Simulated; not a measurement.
System: Hg, space group P6_3/mmc (No. 194).

Starting cell:
```yaml
crystal:
  lattice:
    - [3.46181, 0.00000, 0.00000]
    - [-1.73090, 2.99802, 0.00000]
    - [0.00000, 0.00000, 5.48755]
  atoms:
    - { symbol: Hg, position: [0.66667, 0.33333, 0.75000] }
    - { symbol: Hg, position: [0.33333, 0.66667, 0.25000] }
```

How it was computed, with an electronic-structure code: homogeneous strain of a crystal along one Voigt pattern with engineering shear, fractional coordinates fixed, by plane-wave density functional theory with PAW datasets, free energies less that of the undisturbed cell; scalar-relativistic. Level: PBEsol, no spin polarisation.

- wave cutoff: 420 eV
- k mesh: 15×15×10
- occupations: Gaussian
- smearing width: 0.15 eV
- k shift: (0, 0, 0) (mesh steps)
- start: as given
- strain pattern: (0, 0, 0, 0, 0, 1) (xx yy zz yz xz xy with engineering shear)

Describe the result: the energy change against strain. The strain takes the values −0.020, −0.010, 0.000, 0.005, 0.015.

The energy change is 0.02 meV/atom at strain −0.020 and 0.01 meV/atom at 0.015; the lowest computed point is at strain 0.000 (0.00 meV/atom), and no other minimum shows.

```tsv
strain	energy change (meV/atom)
-0.020	0.02
-0.010	0.01
0.000	0.00
0.005	0.00
0.015	0.01
```

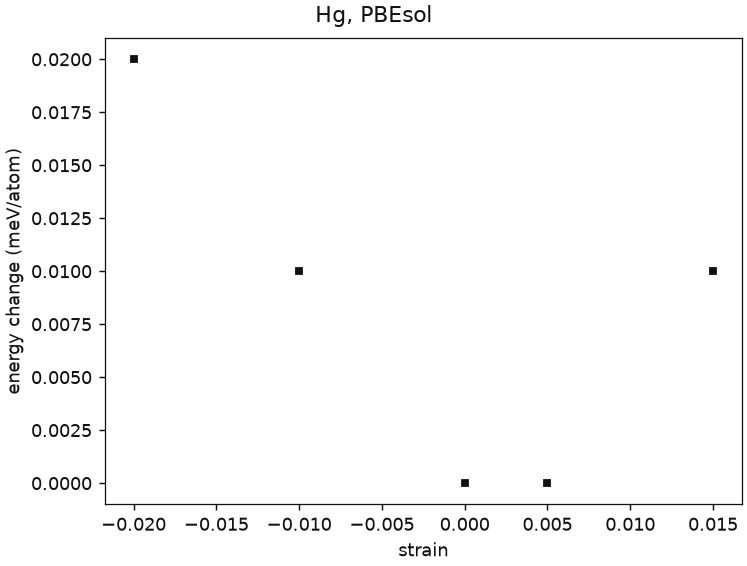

Keep in mind: reference crystal is not relaxed.

Timing: 5 of the runs behind this (PBEsol single point; inputs of 2 atoms) took 4.6 to 19 s of wall time each (median 19 s), on one thread (processor not recorded). The program was a development build.
